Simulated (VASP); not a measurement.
# NiS: magnetic orders

Wanted: the lowest of several collinear orders of NiS. The start is a cell from a database of measured crystal structures.

Main program and level: VASP 6.6.1; r2SCAN, DFT+U (Ni d 4 eV), spin-polarised, from parallel moments; plane waves and PAW (Ni, S), in the first sound run; inputs show where later runs differ.

The database entry behind the starting cell differs from later determinations by our own check (about 0.4 % short), so it need not match the best structure at ambient conditions.

### 1. The starting structure

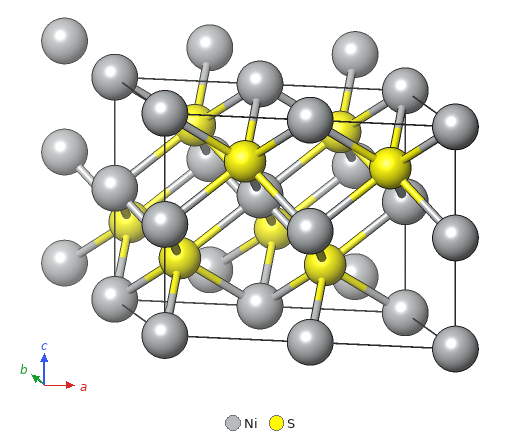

The cell as given, slightly off an axis (nickel light grey, sulfur yellow). 1×2×1 cells are drawn. Bonds to atoms that aren't drawn are left out. Some periodic images of atoms are drawn too.

### 2. Magnetic order, start order fm, signs ++++

Each run starts from other signs of the moments at the same geometry and cutoff; gentle mixing helps it keep them. Any wave vector in a name is a fraction of the reciprocal vectors of the first cell as typed.

File INCAR:

```
SYSTEM = NiS
PREC = Accurate
ENCUT = 350
EDIFF = 1E-06
NELM = 150
ISMEAR = 0
SIGMA = 0.05
LREAL = .FALSE.
ALGO = Normal
METAGGA = R2SCAN
LASPH = .TRUE.
NBANDS = 46
ISPIN = 2
MAGMOM = 1 1 1 1 0 0 0 0
LDAU = .TRUE.
LDAUTYPE = 2
LDAUL = 2 -1
LDAUU = 4 0
LDAUJ = 0 0
LDAUPRINT = 1
LMAXMIX = 4
LORBIT = 11
LWAVE = .FALSE.
LCHARG = .TRUE.
KPAR = 2
AMIX = 0.2
BMIX = 1E-04
AMIX_MAG = 0.8
BMIX_MAG = 1E-04
```

File POSCAR:

```
NiS
1.0
    6.8500000000      0.0000000000      0.0000000000
   -1.7125000000      2.9661370080      0.0000000000
    0.0000000000      0.0000000000      5.3400000000
Ni S
4 4
Direct
    0.0000000000      0.0000000000      0.5000000000
    0.5000000000      0.0000000000      0.5000000000
    0.0000000000      0.0000000000      0.0000000000
    0.5000000000      0.0000000000      0.0000000000
    0.3333333334      0.3333333333      0.7500000000
    0.8333333334      0.3333333333      0.7500000000
    0.1666666667      0.6666666667      0.2500000000
    0.6666666667      0.6666666667      0.2500000000
```

File KPOINTS:

```
Automatic mesh
0
Gamma
6 6 3
0 0 0
```

Potentials, in the order of the species: Ni and S (PBE family, release 64).

The run is started by

```bash
mpirun -np 2 vasp_std
```

What it wrote:

```text
[banner, memory and clock lines left out]
running    2 mpi-ranks, on    1 nodes
 distrk:  each k-point on    1 cores,    2 groups
 distr:  one band on    1 cores,    1 groups

 POSCAR found type information on POSCAR NiS
 POSCAR found :  2 types and       8 ions
|                                                                             |
|               ----> ADVICE to this user running VASP <----                  |
|                                                                             |
|     You enforced a specific xc type in the INCAR file but a different       |
|     [... a line on the potential file left out ...]
|     I HOPE YOU KNOW WHAT YOU ARE DOING!                                     |
|                                                                             |

 LDA part: xc-table for (None), standard interpolation
 POSCAR, INCAR and KPOINTS ok, starting setup
 FFT: planning ... GRIDC
 FFT: planning ... GRID_SOFT
 FFT: planning ... GRID
 WAVECAR not read
 entering main loop
       N       E                     dE             d eps       ncg     rms          rms(c)
DAV:   1     0.413557542055E+03    0.41356E+03   -0.22132E+04  5888   0.124E+03
DAV:   2    -0.301716043761E+02   -0.44373E+03   -0.41746E+03  5962   0.320E+02
DAV:   3    -0.826805496746E+02   -0.52509E+02   -0.50025E+02  6510   0.124E+02
DAV:   4    -0.848058150038E+02   -0.21253E+01   -0.21055E+01  7232   0.248E+01
DAV:   5    -0.848670149588E+02   -0.61200E-01   -0.61157E-01  7440   0.424E+00    0.273E+01
DAV:   6    -0.732317933159E+02    0.11635E+02   -0.21112E+01  6906   0.602E+01    0.217E+01
DAV:   7    -0.735220993457E+02   -0.29031E+00   -0.24254E+00  7356   0.195E+01    0.167E+01
DAV:   8    -0.759152732338E+02   -0.23932E+01   -0.98482E-01  9684   0.169E+01    0.154E+01
DAV:   9    -0.764574086538E+02   -0.54214E+00   -0.52921E-01  8268   0.104E+01    0.135E+01
DAV:  10    -0.765714329850E+02   -0.11402E+00   -0.18304E+00  8500   0.270E+01    0.733E+00
DAV:  11    -0.767843031789E+02   -0.21287E+00   -0.23658E+00  9158   0.156E+01    0.303E+00
DAV:  12    -0.768361726149E+02   -0.51869E-01   -0.52160E-01  6702   0.572E+00    0.182E+00
DAV:  13    -0.768154244294E+02    0.20748E-01   -0.53599E-02  8386   0.235E+00    0.144E+00
DAV:  14    -0.768161346856E+02   -0.71026E-03   -0.44617E-02  8638   0.343E+00    0.536E-01
DAV:  15    -0.768147138489E+02    0.14208E-02   -0.20482E-02  7244   0.841E-01    0.480E-01
DAV:  16    -0.768164176821E+02   -0.17038E-02   -0.16619E-03  8156   0.568E-01    0.303E-01
DAV:  17    -0.768189584289E+02   -0.25407E-02   -0.46141E-03  8704   0.125E+00    0.170E-01
DAV:  18    -0.768191641818E+02   -0.20575E-03   -0.21331E-03  6508   0.323E-01    0.120E-01
DAV:  19    -0.768190884762E+02    0.75706E-04   -0.13000E-04  7550   0.209E-01    0.131E-01
DAV:  20    -0.768191366757E+02   -0.48200E-04   -0.52656E-05  7992   0.134E-01    0.850E-02
DAV:  21    -0.768191089785E+02    0.27697E-04   -0.28968E-04  8448   0.329E-01    0.355E-02
DAV:  22    -0.768191321558E+02   -0.23177E-04   -0.84962E-05  6740   0.706E-02    0.194E-02
DAV:  23    -0.768191343429E+02   -0.21871E-05   -0.69375E-06  6204   0.141E-02    0.102E-02
DAV:  24    -0.768191380078E+02   -0.36649E-05   -0.59264E-07  3586   0.179E-02    0.791E-03
DAV:  25    -0.768191403926E+02   -0.23848E-05   -0.14048E-06  4232   0.128E-02    0.384E-03
DAV:  26    -0.768191404251E+02   -0.32535E-07   -0.12124E-06  3508   0.126E-02
   1 F= -.76819140E+02 E0= -.76819140E+02  d E =-.109959E-13  mag=     8.0000
```

Run time: 20 min. Hardware: 2 MPI ranks of AMD EPYC 7R43, shared host; peak memory 0.56 GiB; 39 min of CPU time.

Lines that name or quote the potential files are left out of all logs, and their timing lines are given in words.

OUTCAR, selected parts (step 2):

```text
ion  position               nearest neighbor table
   1  0.000  0.000  0.500-   6 2.39   8 2.39   7 2.39   7 2.39   6 2.39   5 2.39   3 2.67   3 2.67

  LATTYP: Found a simple orthorhombic cell.
 ALAT       =     3.4250000000
 B/A-ratio  =     1.5591240876
 C/A-ratio  =     1.7320508076

 Subroutine GETGRP returns: Found  8 space group operations
 (whereof  4 operations were pure point group operations)

The static configuration has the point symmetry C_2h.
 The point group associated with its full space group is D_2h.

 Found     32 irreducible k-points:

   k-points           NKPTS =     32   k-points in BZ     NKDIM =     32   number of bands    NBANDS=     46

   dimension x,y,z NGX =    42 NGY =   24 NGZ =   36
   dimension x,y,z NGXF=    84 NGYF=   48 NGZF=   72

   ENCUT  =  350.0 eV  25.72 Ry    5.07 a.u.  10.45  5.22  8.15*2*pi/ulx,y,z

   NELECT =      64.0000    total number of electrons

 k-points in reciprocal lattice and weights: Automatic mesh
   0.00000000  0.00000000  0.00000000       0.009
   0.16666667  0.00000000  0.00000000       0.019
   0.33333333  0.00000000  0.00000000       0.019
   0.50000000  0.00000000  0.00000000       0.009
   0.00000000  0.16666667  0.00000000       0.037
   0.16666667  0.16666667  0.00000000       0.037
   0.33333333  0.16666667  0.00000000       0.019
  -0.16666667  0.16666667  0.00000000       0.019
   0.00000000  0.33333333  0.00000000       0.037
[...]
0.33333333  0.50000000  0.33333333       0.037
   0.50000000  0.50000000  0.33333333       0.019

atom =   1  type =  1  l = 2

 onsite density matrix

spin component  1

  0.9818 -0.0000  0.0000  0.0219 -0.0000
 -0.0000  0.9977  0.0000 -0.0000  0.0220
  0.0000  0.0000  0.9684  0.0000  0.0000
  0.0219 -0.0000  0.0000  0.9977 -0.0000
 -0.0000  0.0220  0.0000 -0.0000  0.9818

spin component  2

  0.7085  0.0001  0.0001 -0.3498 -0.0001
  0.0001  0.4645  0.0001  0.0004 -0.3499
  0.0001  0.0001  0.9616  0.0001  0.0000
 -0.3498  0.0004  0.0001  0.4650  0.0001
 -0.0001 -0.3499  0.0000  0.0001  0.7086

 occupancies and eigenvectors

  o =  0.2159  v =  0.0000  0.0000  0.0000  0.0000  0.0000  0.2895 -0.7061  0.0000  0.4077 -0.5014      0.0000  0.0000  0.0000  0.0000  0.0000  0.0000  0.0000  0.0000  0.0000  0.0000
  o =  0.2166  v =  0.0000  0.0000  0.0000  0.0000  0.0000 -0.5018 -0.4075  0.0002 -0.7058 -0.2897      0.0000  0.0000  0.0000  0.0000  0.0000  0.0000  0.0000  0.0000  0.0000  0.0000
  o =  0.9571  v =  0.0000  0.0000  0.0000  0.0000  0.0000 -0.4077 -0.5014 -0.0000  0.2895  0.7061      0.0000  0.0000  0.0000  0.0000  0.0000  0.0000  0.0000  0.0000  0.0000  0.0000
  o =  0.9571  v =  0.0000  0.0000  0.0000  0.0000  0.0000 -0.7058  0.2897  0.0013  0.5018 -0.4075      0.0000  0.0000  0.0000  0.0000  0.0000  0.0000  0.0000  0.0000  0.0000  0.0000
  o =  0.9616  v =  0.0000  0.0000  0.0000  0.0000  0.0000 -0.0010  0.0003 -1.0000  0.0005 -0.0006      0.0000  0.0000  0.0000  0.0000  0.0000  0.0000  0.0000  0.0000  0.0000  0.0000
  o =  0.9664  v = -0.7094  0.2868 -0.0019  0.4967 -0.4096  0.0000  0.0000  0.0000  0.0000  0.0000      0.0000  0.0000  0.0000  0.0000  0.0000  0.0000  0.0000  0.0000  0.0000  0.0000
  o =  0.9664  v =  0.4094  0.4971  0.0000 -0.2870 -0.7091  0.0000  0.0000  0.0000  0.0000  0.0000      0.0000  0.0000  0.0000  0.0000  0.0000  0.0000  0.0000  0.0000  0.0000  0.0000
  o =  0.9684  v =  0.0015 -0.0003 -1.0000 -0.0006  0.0009  0.0000  0.0000  0.0000  0.0000  0.0000      0.0000  0.0000  0.0000  0.0000  0.0000  0.0000  0.0000  0.0000  0.0000  0.0000
  o =  1.0131  v = -0.4967 -0.4096 -0.0005 -0.7094 -0.2868  0.0000  0.0000  0.0000  0.0000  0.0000      0.0000  0.0000  0.0000  0.0000  0.0000  0.0000  0.0000  0.0000  0.0000  0.0000
  o =  1.0132  v =  0.2870 -0.7091 -0.0000  0.4094 -0.4971  0.0000  0.0000  0.0000  0.0000  0.0000      0.0000  0.0000  0.0000  0.0000  0.0000  0.0000  0.0000  0.0000  0.0000  0.0000

atom =   2  type =  1  l = 2

 onsite density matrix

spin component  1

spin component  2

 occupancies and eigenvectors

atom =   3  type =  1  l = 2

 onsite density matrix

spin component  1

  0.9818  0.0000  0.0000 -0.0219 -0.0000
  0.0000  0.9977 -0.0000 -0.0000 -0.0220
  0.0000 -0.0000  0.9684 -0.0000  0.0000
 -0.0219 -0.0000 -0.0000  0.9977  0.0000
 -0.0000 -0.0220  0.0000  0.0000  0.9818

spin component  2

  0.7085 -0.0001  0.0001  0.3498 -0.0001
 -0.0001  0.4645 -0.0001  0.0004  0.3499
  0.0001 -0.0001  0.9616 -0.0001  0.0000
  0.3498  0.0004 -0.0001  0.4650 -0.0001
 -0.0001  0.3499  0.0000 -0.0001  0.7086

 occupancies and eigenvectors

  o =  0.2159  v =  0.0000  0.0000  0.0000  0.0000  0.0000  0.2895  0.7061  0.0000 -0.4077 -0.5014      0.0000  0.0000  0.0000  0.0000  0.0000  0.0000  0.0000  0.0000  0.0000  0.0000
  o =  0.2166  v =  0.0000  0.0000  0.0000  0.0000  0.0000 -0.5018  0.4075  0.0002  0.7058 -0.2897      0.0000  0.0000  0.0000  0.0000  0.0000  0.0000  0.0000  0.0000  0.0000  0.0000
  o =  0.9571  v =  0.0000  0.0000  0.0000  0.0000  0.0000 -0.4077  0.5014 -0.0000 -0.2895  0.7061      0.0000  0.0000  0.0000  0.0000  0.0000  0.0000  0.0000  0.0000  0.0000  0.0000
  o =  0.9571  v =  0.0000  0.0000  0.0000  0.0000  0.0000 -0.7058 -0.2897  0.0013 -0.5018 -0.4075      0.0000  0.0000  0.0000  0.0000  0.0000  0.0000  0.0000  0.0000  0.0000  0.0000
  o =  0.9616  v =  0.0000  0.0000  0.0000  0.0000  0.0000 -0.0010 -0.0003 -1.0000 -0.0005 -0.0006      0.0000  0.0000  0.0000  0.0000  0.0000  0.0000  0.0000  0.0000  0.0000  0.0000
  o =  0.9664  v =  0.7094  0.2868  0.0019  0.4967  0.4096  0.0000  0.0000  0.0000  0.0000  0.0000      0.0000  0.0000  0.0000  0.0000  0.0000  0.0000  0.0000  0.0000  0.0000  0.0000
  o =  0.9664  v = -0.4094  0.4971 -0.0000 -0.2870  0.7091  0.0000  0.0000  0.0000  0.0000  0.0000      0.0000  0.0000  0.0000  0.0000  0.0000  0.0000  0.0000  0.0000  0.0000  0.0000
  o =  0.9684  v =  0.0015  0.0003 -1.0000  0.0006  0.0009  0.0000  0.0000  0.0000  0.0000  0.0000      0.0000  0.0000  0.0000  0.0000  0.0000  0.0000  0.0000  0.0000  0.0000  0.0000
  o =  1.0131  v = -0.4967  0.4096 -0.0005  0.7094 -0.2868  0.0000  0.0000  0.0000  0.0000  0.0000      0.0000  0.0000  0.0000  0.0000  0.0000  0.0000  0.0000  0.0000  0.0000  0.0000
  o =  1.0132  v =  0.2870  0.7091 -0.0000 -0.4094 -0.4971  0.0000  0.0000  0.0000  0.0000  0.0000      0.0000  0.0000  0.0000  0.0000  0.0000  0.0000  0.0000  0.0000  0.0000  0.0000

atom =   4  type =  1  l = 2

 onsite density matrix

spin component  1

spin component  2

 occupancies and eigenvectors

 average (electrostatic) potential at core
       1 -89.4764       2 -89.4764       3 -89.4764       4 -89.4764       5 -85.8360
       6 -85.8360       7 -85.8360       8 -85.8360

 E-fermi :   8.5924

 spin component 1
 k-point     1 :       0.0000    0.0000    0.0000
  band No.  band energies     occupation
    ...
     32       7.0215      1.00000
     33       7.6934      1.00000
     34       8.1664      1.00000
     35       8.1669      1.00000
     36       8.3448      1.00000
     37      12.6577      0.00000
     38      12.7325      0.00000
     39      13.1492      0.00000
     40      13.3235      0.00000
     41      13.4832      0.00000
    ...

 k-point     2 :       0.1667    0.0000    0.0000
  band No.  band energies     occupation
    ...
     32       7.0728      1.00000
     33       7.7381      1.00000
     34       7.8092      1.00000
     35       8.1914      1.00000
     36       8.3379      1.00000
     37      12.8021      0.00000
     38      13.1531      0.00000
     39      13.2415      0.00000
     40      13.6615      0.00000
     41      13.7694      0.00000
    ...

 k-point     3 :       0.3333    0.0000    0.0000
  band No.  band energies     occupation
    ...
     32       6.9613      1.00000
     33       7.4955      1.00000
     34       7.8156      1.00000
     35       8.2390      1.00000
     36       8.3171      1.00000
     37      13.0347      0.00000
     38      13.6321      0.00000
     39      13.7365      0.00000
     40      14.1394      0.00000
     41      14.5596      0.00000
    ...

 k-point     4 :       0.5000    0.0000    0.0000
  band No.  band energies     occupation
    ...
     32       5.9444      1.00000
     33       7.7783      1.00000
     34       7.7783      1.00000
     35       8.2834      1.00000
     36       8.2834      1.00000
     37      13.4274      0.00000
     38      13.4274      0.00000
     39      14.5281      0.00000
     40      14.5281      0.00000
     41      14.7069      0.00000
    ...

 k-point     5 :       0.0000    0.1667    0.0000
  band No.  band energies     occupation
    ...
     32       6.8301      1.00000
     33       6.9612      1.00000
     34       7.0310      1.00000
     35       7.8157      1.00000
     36       8.2393      1.00000
     37      11.9634      0.00000
     38      13.7358      0.00000
     39      14.2323      0.00000
     40      14.5594      0.00000
     41      15.3858      0.00000
    ...

 k-point     6 :       0.1667    0.1667    0.0000
  band No.  band energies     occupation
    ...
     32       6.9752      1.00000
     33       7.0660      1.00000
     34       7.3338      1.00000
     35       7.8181      1.00000
     36       7.8917      1.00000
     37      12.5908      0.00000
     38      14.0730      0.00000
     39      14.4435      0.00000
     40      14.9279      0.00000
     41      15.0381      0.00000
    ...

  Total        8.4786920      8.5066692     11.2323554     -0.0242290      0.0000000      0.0000000
  in kB      125.2034810    125.6166170    165.8663857     -0.3577862      0.0000000      0.0000000
  external PRESSURE =     138.8954946 kB  Pullay stress =       0.0000000 kB

  energy-cutoff  :      350.00
  volume of cell :      108.50
      direct lattice vectors                 reciprocal lattice vectors
     6.850000000  0.000000000  0.000000000     0.145985401  0.084284711  0.000000000
    -1.712500000  2.966137008  0.000000000     0.000000000  0.337138843  0.000000000
     0.000000000  0.000000000  5.340000000     0.000000000  0.000000000  0.187265918

 POSITION                                       TOTAL-FORCE (eV/Angst)
 -----------------------------------------------------------------------------------
      0.00000      0.00000      2.67000         0.000000     -0.000000     -0.000000
      3.42500      0.00000      2.67000         0.000000     -0.000000     -0.000000
      0.00000      0.00000      0.00000         0.000000     -0.000000     -0.000000
      3.42500      0.00000      0.00000         0.000000     -0.000000     -0.000000
      1.71250      0.98871      4.00500        -0.002154     -0.001244      0.000000
      5.13750      0.98871      4.00500        -0.002154     -0.001244      0.000000
      0.00000      1.97742      1.33500         0.002154      0.001244     -0.000000
      3.42500      1.97742      1.33500         0.002154      0.001244     -0.000000
 -----------------------------------------------------------------------------------
    total drift:                               -0.000001     -0.000000     -0.000000

  FREE ENERGIE OF THE ION-ELECTRON SYSTEM (eV)
  ---------------------------------------------------
  free  energy   TOTEN  =       -76.8191404251 eV

  energy  without entropy=      -76.8191404251  energy(sigma->0) =      -76.81914043

 total charge
# of ion       s       p       d       tot
------------------------------------------
    1        0.395   0.487   8.211   9.093
    2        0.395   0.487   8.211   9.093
    3        0.395   0.487   8.211   9.093
    4        0.395   0.487   8.211   9.093
    5        1.311   2.522   0.000   3.833
    6        1.311   2.522   0.000   3.833
    7        1.311   2.522   0.000   3.833
    8        1.311   2.522   0.000   3.833
--------------------------------------------------
tot          6.825  12.036  32.842  51.703

 magnetization (x)
# of ion       s       p       d       tot
------------------------------------------
    1        0.015   0.020   1.619   1.654
    2        0.015   0.020   1.619   1.654
    3        0.015   0.020   1.619   1.654
    4        0.015   0.020   1.619   1.654
    5        0.038   0.216   0.000   0.253
    6        0.038   0.216   0.000   0.253
    7        0.038   0.216   0.000   0.253
    8        0.038   0.216   0.000   0.253
--------------------------------------------------
tot          0.210   0.942   6.474   7.627

[... 6 further parts left out ...]
```

The magnetic state follows from one typed start and may not be the lowest. The gap is read on the k-mesh alone, so it is an upper bound where the band edges lie off the mesh. The PAW data sets were made with PBE, which is usual practice but a small mismatch for other functionals.

A gap read on the k-mesh alone can miss the band edges.

Numbers from this step:

```yaml
electronic_cycles: 26
electrons: 64
free_energy_toten: -76.8191 eV
fermi_energy: 8.592 eV
moment_of_the_cell_from_the_last_line_of_the_log: 8 μB
metallic: no
gap_on_the_k_mesh: 0.5803 eV
least_direct_gap_on_the_k_mesh: 0.5809 eV
```

Spin moment in the PAW sphere by atom:

| atom | spin moment in the PAW sphere (μB) |
| --- | --- |
| Ni1 | 1.65 |
| Ni2 | 1.65 |
| Ni3 | 1.65 |
| Ni4 | 1.65 |
| S5 | 0.25 |
| S6 | 0.25 |
| S7 | 0.25 |
| S8 | 0.25 |

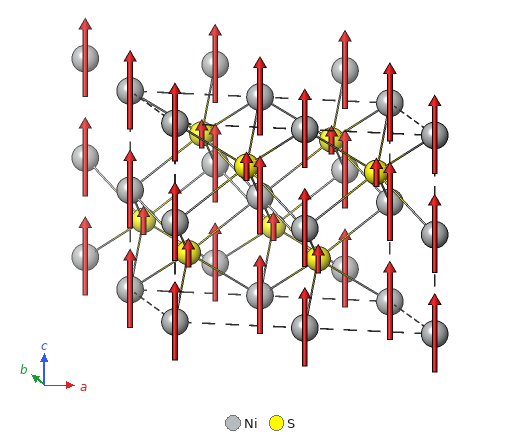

Spin moment in the PAW sphere as arrows, the longest 1.65 μB. Up and down stand for the sign. Arrows give size and sign along the axis of quantisation, drawn up and down the page. Each arrow also spans its atom, so small moments look longer than they are. Bonds to atoms that aren't drawn are left out. 1×2×1 cells are drawn. Some periodic images of atoms are drawn too.

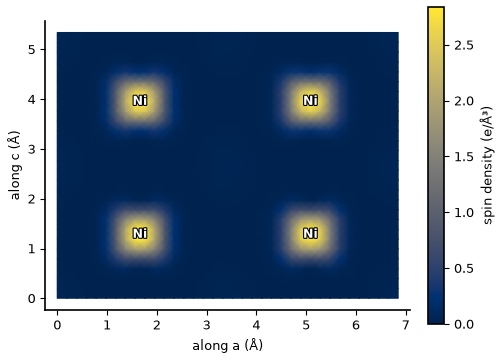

Spin density in the ac plane at fractional y = 0.000, with atoms of Ni within 0.2 Å of it. The map starts off the cell's origin, so that atoms lie inside it.

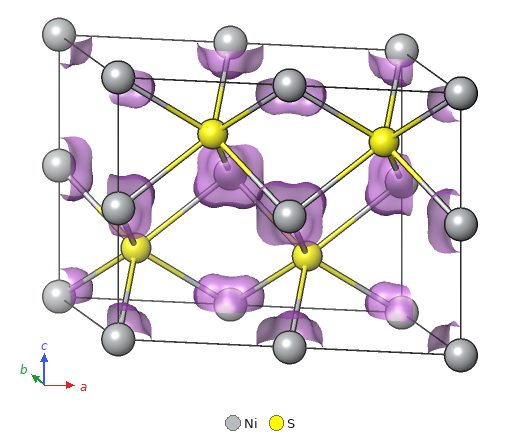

Surface of spin density = 0.28 e/Å³, which holds about 70 % of the integral of its size. Bonds to atoms that aren't drawn are left out.

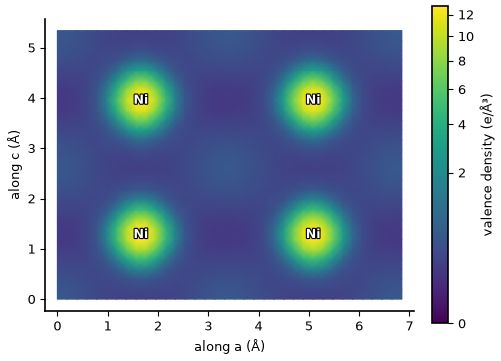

Valence density in the ac plane at fractional y = 0.000, with atoms of Ni within 0.2 Å of it. It is the smooth field of the valence electrons, not physical close to the nuclei. The map starts off the cell's origin, so that atoms lie inside it. The colour scale is stretched toward low values.

The largest moment at the end is 1.65 μB, and the moments of the cell sum to 8.00 μB.

(Continued in part 2 of 3.)

[Lines on the potential files, build, host, timing and source positions are cut from VASP's logs without a mark.]

[Logs are printed without paths, hosts, clocks, repeated set-up lines and the standing remarks that a program may print on its own settings, such as how far it seeks lower states.]

[Hosts, paths, dates, database ids (printed as entryN), source tags and the programs' standing remarks are cut or masked in the printed files.]

[Runs that stopped without an error message from VASP are left out.]

[In band tables of VASP the shares of atoms and orbitals are scaled to a sum of 1 inside the atoms' spheres.]
